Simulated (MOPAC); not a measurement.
**C8H11N (N-ethylaniline): MNDO**

Aim: the adiabatic ionisation energy of C8H11N (N-ethylaniline) at MNDO, from 2 runs. 

The results are computed with MOPAC 23.2.5.

5 further runs of the same task are left out: 1 that didn't finish, 4 set aside as unsound or not needed.

**Measured values to compare with.**

CRC Handbook of Chemistry and Physics quotes, for the gas at 298.15 K: heat of formation 13.5 kcal/mol.

How close the calculation comes is told below.

### Step 1. The system as given

C8H11N: 20 atoms, total charge 0, spin state singlet. As SMILES, `CCNc1ccccc1`. All atoms were displaced at random from a relaxed shape. The run starts from this shape.

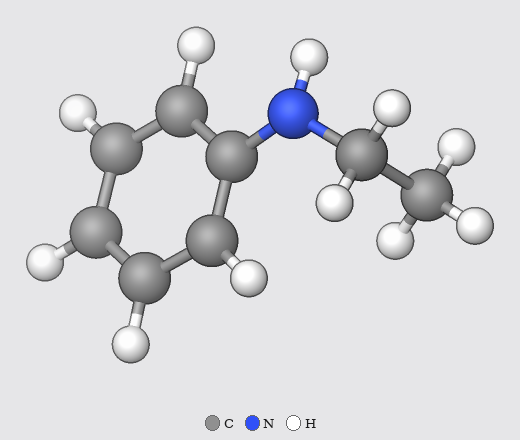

The structure, seen from a chosen angle (carbon grey, nitrogen blue, hydrogen white).

### Step 2. A structure relaxation at MNDO

File mol.mop:

```
MNDO GRADIENTS GNORM=0.02 DISP CYCLES=300 MULLIK THREADS=1 AUX(PRECISION=6)


C      1.275694 1    -0.048538 1    -2.435826 1
C      1.311958 1    -1.187217 1    -1.411022 1
N      1.264979 1    -0.709632 1    -0.042713 1
C      0.146266 1    -0.160504 1     0.525222 1
C     -1.135280 1    -0.321530 1     0.053421 1
C     -2.226308 1     0.188908 1     0.742539 1
C     -2.052826 1     0.902478 1     1.919767 1
C     -0.774995 1     1.094995 1     2.383295 1
C      0.301222 1     0.585830 1     1.724159 1
H      2.140028 1     0.610476 1    -2.313671 1
H      1.289466 1    -0.457046 1    -3.423413 1
H      0.373871 1     0.554584 1    -2.286334 1
H      2.215014 1    -1.761568 1    -1.531162 1
H      0.465849 1    -1.829425 1    -1.563931 1
H      2.134816 1    -0.325366 1     0.282367 1
H     -1.303130 1    -0.873833 1    -0.865409 1
H     -3.220271 1     0.042614 1     0.346231 1
H     -2.905462 1     1.335722 1     2.435143 1
H     -0.646841 1     1.655478 1     3.311347 1
H      1.291613 1     0.738813 1     2.109649 1
```

Command:

```sh
$ mopac mol.mop
```

mol.out:

```text
MOPAC v23.2.5
MNDO CALCULATION RESULTS
[...]
 *  GNORM      - EXIT WHEN GRADIENT NORM DROPS BELOW 0.020
[...]
           Empirical Formula: C8 H11 N  =    20 atoms
      MOLECULAR POINT GROUP   :   C1
[...]
 CYCLE:     1 TIME:   0.008 TIME LEFT:  2.00D  GRAD.:   148.945 HEAT:  31.25040
[...]
 CYCLE:   165 TIME:   0.000 TIME LEFT:  2.00D  GRAD.:     0.044 HEAT:  19.22373
[...]
     SCF FIELD WAS ACHIEVED
[...]
                              SUM =         19.22373 KCAL/MOL = FINAL HEAT OF FORMATION
          TOTAL ENERGY            =      -1385.74347 EV
          ELECTRONIC ENERGY       =      -6665.35445 EV
          CORE-CORE REPULSION     =       5279.61099 EV
          COSMO AREA              =        171.57 SQUARE ANGSTROMS
          COSMO VOLUME            =        170.43 CUBIC ANGSTROMS
          GRADIENT NORM           =          0.04394          =       0.00983 PER ATOM
          IONIZATION POTENTIAL    =          8.787181 EV
          HOMO LUMO ENERGIES (EV) =         -8.787  0.295
          NO. OF FILLED LEVELS    =         24
          MOLECULAR WEIGHT        =        121.1816         POINT GROUP:  C1
[...]
                             CARTESIAN COORDINATES
   1    C        1.690192206     0.262875856    -2.193423420
   2    C        1.206032116    -1.058585386    -1.573722923
   3    N        1.064484706    -1.096273788    -0.108725031
   4    C        0.029078868    -0.338318218     0.520777675
   5    C       -1.323686436    -0.727822386     0.343596808
   6    C       -2.347307797    -0.050761227     1.027387861
   7    C       -2.045622478     1.008555746     1.900701795
   8    C       -0.707270847     1.391971753     2.090088291
   9    C        0.326036661     0.729837253     1.406745875
  10    H        2.665994819     0.587013118    -1.778097076
  11    H        1.821825424     0.133266868    -3.287441271
  12    H        0.965143443     1.087451845    -2.042294413
  13    H        1.933280929    -1.867891230    -1.839700000
[...]
              NET ATOMIC CHARGES AND DIPOLE CONTRIBUTIONS
  ATOM NO.   TYPE          CHARGE      No. of ELECS.   s-Pop       p-Pop
    1          C          -0.009319        4.0093     1.22669     2.78263
    2          C           0.109795        3.8902     1.22082     2.66938
    3          N          -0.292356        5.2924     1.57685     3.71550
    4          C           0.054573        3.9454     1.19622     2.74920
    5          C          -0.062017        4.0620     1.20853     2.85348
    6          C          -0.046874        4.0469     1.20988     2.83700
    7          C          -0.076943        4.0769     1.20919     2.86776
    8          C          -0.041086        4.0411     1.20870     2.83239
    9          C          -0.098369        4.0984     1.21071     2.88766
   10          H          -0.002594        1.0026     1.00259
   11          H           0.002274        0.9977     0.99773
   12          H           0.002771        0.9972     0.99723
[...]
 DIPOLE           X         Y         Z       TOTAL
 POINT-CHG.    -0.007     0.107    -0.618     0.627
 HYBRID         0.434     0.815    -0.019     0.924
 SUM            0.427     0.922    -0.637     1.199
[...]
 * JOB ENDED NORMALLY *
[...]
```

Run time: 0.73 s. Hardware: 1 thread of Arm Neoverse V1, shared host.

Steps, from the record of the run:

```csv
step,energy from the first frame kept (eV),largest force (eV/Å)
0,0.0000,2.4838
7,-0.4455,0.4253
14,-0.4644,0.3875
21,-0.4766,0.1452
28,-0.4816,0.0667
35,-0.4851,0.0498
42,-0.4993,0.0840
49,-0.5079,0.0709
56,-0.5123,0.0475
63,-0.5136,0.0438
70,-0.5159,0.0530
77,-0.5168,0.0291
84,-0.5171,0.0679
91,-0.5177,0.0082
98,-0.5178,0.0086
105,-0.5181,0.0081
112,-0.5182,0.0182
119,-0.5201,0.0548
126,-0.5209,0.0464
133,-0.5215,0.0121
140,-0.5215,0.0056
147,-0.5215,0.0028
154,-0.5215,0.0014
161,-0.5215,0.0005
164,-0.5215,0.0009
```

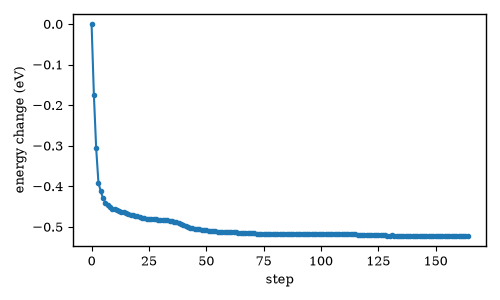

Energy along the run.

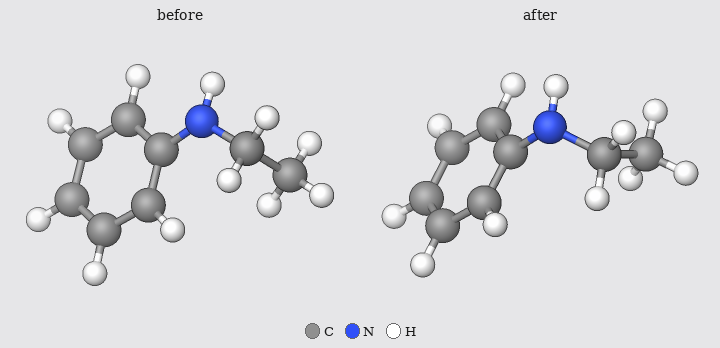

Before and after, at one scale.

After the run. Some bond lengths: C1–C2 1.538 Å, C2–N3 1.472 Å, N3–C4 1.429 Å, C4–C5 1.419 Å, C5–C6 1.405 Å, C6–C7 1.406 Å, C7–C8 1.405 Å, C4–C9 1.419 Å, C8–C9 1.405 Å, C1–H10 1.109 Å, C1–H11 1.110 Å, C1–H12 1.108 Å, C2–H13 1.120 Å, C2–H14 1.117 Å, N3–H15 1.009 Å, C5–H16 1.091 Å. Some angles: C1–C2–N3 117.0°, C2–N3–C4 119.6°, N3–C4–C5 119.3°, N3–C4–C9 121.5°, C5–C4–C9 119.0°, C4–C5–C6 120.1°, C5–C6–C7 120.6°, C6–C7–C8 119.6°, C7–C8–C9 120.4°, C4–C9–C8 120.3°.

### Step 3. The doublet cation: a geometry optimisation at MNDO

File run.mop:

```
GNORM=0.05 CYCLES=300 DISP CHARGE=1 MNDO AUX(PRECISION=6) THREADS=1


C      1.690192 1     0.262876 1    -2.193423 1
C      1.206032 1    -1.058585 1    -1.573723 1
N      1.064485 1    -1.096274 1    -0.108725 1
C      0.029079 1    -0.338318 1     0.520778 1
C     -1.323686 1    -0.727822 1     0.343597 1
C     -2.347308 1    -0.050761 1     1.027388 1
C     -2.045622 1     1.008556 1     1.900702 1
C     -0.707271 1     1.391972 1     2.090088 1
C      0.326037 1     0.729837 1     1.406746 1
H      2.665995 1     0.587013 1    -1.778097 1
H      1.821825 1     0.133267 1    -3.287441 1
H      0.965143 1     1.087452 1    -2.042294 1
H      1.933281 1    -1.867891 1    -1.839700 1
H      0.234712 1    -1.345959 1    -2.044080 1
H      1.956068 1    -0.902408 1     0.322334 1
H     -1.590364 1    -1.558028 1    -0.311577 1
H     -3.384695 1    -0.355278 1     0.882043 1
H     -2.845027 1     1.527529 1     2.429506 1
H     -0.466431 1     2.210114 1     2.770218 1
H      1.354959 1     1.052151 1     1.574885 1
```

Command:

```sh
$ mopac run.mop
```

run.out:

```text
MOPAC v23.2.5
MNDO CALCULATION RESULTS
[...]
 *  GNORM      - EXIT WHEN GRADIENT NORM DROPS BELOW 0.050
[...]
           Empirical Formula: C8 H11 N  =    20 atoms
      MOLECULAR POINT GROUP   :   C1
[...]
 CYCLE:     1 TIME:   0.016 TIME LEFT:  2.00D  GRAD.:   147.456 HEAT:  207.6930
[...]
 CYCLE:   111 TIME:   0.008 TIME LEFT:  2.00D  GRAD.:     0.048 HEAT:  190.0520
[...]
     SCF FIELD WAS ACHIEVED
[...]
                              SUM =        190.05202 KCAL/MOL = FINAL HEAT OF FORMATION
          TOTAL ENERGY            =      -1378.33565 EV
          ELECTRONIC ENERGY       =      -6602.25992 EV
          CORE-CORE REPULSION     =       5223.92427 EV
          COSMO AREA              =        173.38 SQUARE ANGSTROMS
          COSMO VOLUME            =        169.63 CUBIC ANGSTROMS
          GRADIENT NORM           =          0.04839          =       0.01082 PER ATOM
          IONIZATION POTENTIAL    =         14.206409 EV
          ALPHA SOMO LUMO (EV)    =        -14.206 -5.056
          BETA  SOMO LUMO (EV)    =        -14.565 -6.602
          NO. OF ALPHA ELECTRONS  =         24
          NO. OF BETA  ELECTRONS  =         23
          MOLECULAR WEIGHT        =        121.1816         POINT GROUP:  C1
[...]
                             CARTESIAN COORDINATES
   1    C        1.508364173    -0.208249046    -2.637420625
   2    C        1.359333850    -1.164617810    -1.442729801
   3    N        1.226860498    -0.441578885    -0.149080523
   4    C        0.125384792    -0.048705601     0.524579551
   5    C       -1.235092169    -0.276428724     0.042342685
   6    C       -2.330076417     0.155474767     0.797423540
   7    C       -2.147965892     0.823075507     2.044471029
   8    C       -0.829104419     1.058555277     2.534591511
   9    C        0.288910456     0.641619356     1.808315720
  10    H        2.392511683     0.451493689    -2.532295913
  11    H        1.641426670    -0.812224704    -3.558289081
  12    H        0.612754655     0.429290873    -2.774826674
  13    H        2.267242478    -1.811604656    -1.349109182
[...]
              NET ATOMIC CHARGES AND DIPOLE CONTRIBUTIONS
  ATOM NO.   TYPE          CHARGE      No. of ELECS.   s-Pop       p-Pop
    1          C          -0.003912        4.0039     1.22547     2.77844
    2          C           0.117581        3.8824     1.23613     2.64629
    3          N          -0.151514        5.1515     1.48210     3.66942
    4          C           0.201768        3.7982     1.21257     2.58566
    5          C          -0.056852        4.0569     1.22303     2.83383
    6          C          -0.010478        4.0105     1.21918     2.79130
    7          C           0.012279        3.9877     1.22995     2.75777
    8          C          -0.008717        4.0087     1.21860     2.79012
    9          C          -0.069393        4.0694     1.22656     2.84283
   10          H           0.028357        0.9716     0.97164
   11          H           0.048078        0.9519     0.95192
   12          H           0.021529        0.9785     0.97847
[...]
 DIPOLE           X         Y         Z       TOTAL
 POINT-CHG.     1.071    -0.585    -0.199     1.237
 HYBRID         0.433    -0.017     0.227     0.489
 SUM            1.504    -0.602     0.029     1.620
[...]
                    (S**2)  =    1.178155
[...]
 * JOB ENDED NORMALLY *
[...]
```

Wall time 0.74 s (1 thread of Arm Neoverse V1, shared host).

Steps, from the record of the run:

| step | energy from the first frame kept (eV) | largest force (eV/Å) |
| --- | --- | --- |
| 0 | 0.0000 | 3.7594 |
| 5 | -0.3301 | 1.7194 |
| 10 | -0.4122 | 0.7939 |
| 15 | -0.4729 | 1.2767 |
| 20 | -0.5982 | 0.5650 |
| 25 | -0.6726 | 0.3044 |
| 30 | -0.7046 | 0.1961 |
| 35 | -0.7217 | 0.1130 |
| 40 | -0.7481 | 0.1671 |
| 45 | -0.7572 | 0.0365 |
| 50 | -0.7582 | 0.0312 |
| 55 | -0.7590 | 0.0234 |
| 60 | -0.7593 | 0.0137 |
| 65 | -0.7597 | 0.0255 |
| 70 | -0.7616 | 0.0371 |
| 75 | -0.7629 | 0.0893 |
| 80 | -0.7638 | 0.0216 |
| 85 | -0.7638 | 0.0525 |
| 90 | -0.7642 | 0.0136 |
| 95 | -0.7647 | 0.0208 |
| 100 | -0.7650 | 0.0070 |
| 105 | -0.7650 | 0.0026 |
| 110 | -0.7650 | 0.0007 |

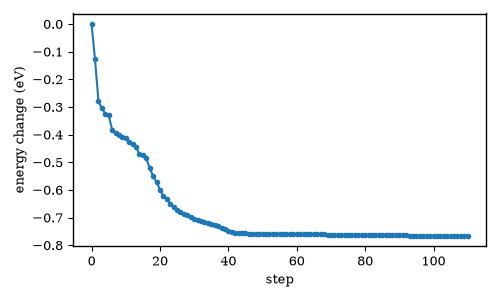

Energy along the run.

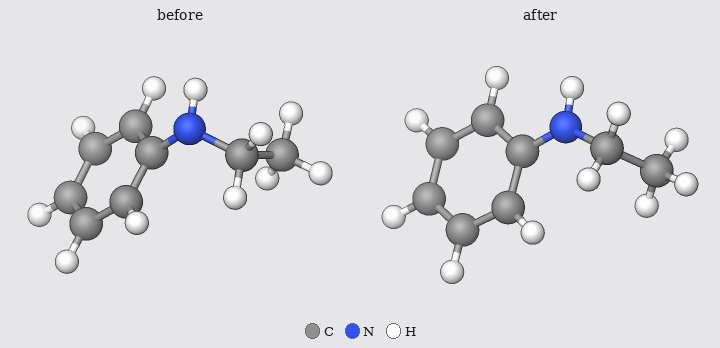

Before and after, at one scale.

After the run. Some bond lengths: C1–C2 1.538 Å, C2–N3 1.488 Å, N3–C4 1.350 Å, C4–C5 1.461 Å, C5–C6 1.398 Å, C6–C7 1.426 Å, C7–C8 1.427 Å, C4–C9 1.467 Å, C8–C9 1.397 Å, C1–H10 1.108 Å, C1–H11 1.109 Å, C1–H12 1.108 Å, C2–H13 1.119 Å, C2–H14 1.115 Å, N3–H15 1.013 Å, C5–H16 1.090 Å. Some angles: C1–C2–N3 112.5°, C2–N3–C4 130.4°, N3–C4–C5 123.4°, N3–C4–C9 118.9°, C5–C4–C9 117.8°, C4–C5–C6 120.2°, C5–C6–C7 121.1°, C6–C7–C8 119.7°, C7–C8–C9 120.8°, C4–C9–C8 120.4°.

### Step 4. Results

At MNDO:

| quantity | value |
| --- | --- |
| run 1, MNDO: total energy at the end | -50.92513 Eh |
| run 1, MNDO: dipole moment | 1.20 D |
| run 1, MNDO: HOMO energy | -8.79 eV |
| run 1, MNDO: LUMO energy | 0.29 eV |
| run 1, MNDO: HOMO–LUMO gap | 9.08 eV |
| run 1, MNDO: heat of formation | 19.2 kcal/mol |
| doublet cation: total energy at the end | -50.65290 Eh |
| doublet cation: HOMO energy (over α and β) | -14.21 eV |
| doublet cation: LUMO energy (over α and β) | -6.60 eV |
| doublet cation: heat of formation | 190.1 kcal/mol |
| doublet cation: ⟨S²⟩ | 1.178 |
| adiabatic ionisation energy (to the doublet cation, no zero-point term) | 7.408 eV |

What this shows: The adiabatic ionisation energy (to the doublet cation, no zero-point term) is 7.41 eV (715 kJ/mol). The optimisation (run 1, MNDO) took 164 steps and changed the energy by -0.522 eV. Mulliken charges (run 1, MNDO) run from -0.39 on N3 to +0.17 on H15. The measured heat of formation at 298 K is 13.5 kcal/mol (CRC Handbook of Chemistry and Physics); the method is off by +5.8 kcal/mol. ⟨S²⟩ (doublet cation) is 1.18 where a pure doublet has 0.75: the reference is spin-contaminated. The optimisation (doublet cation) took 110 steps and changed the energy by -0.765 eV.
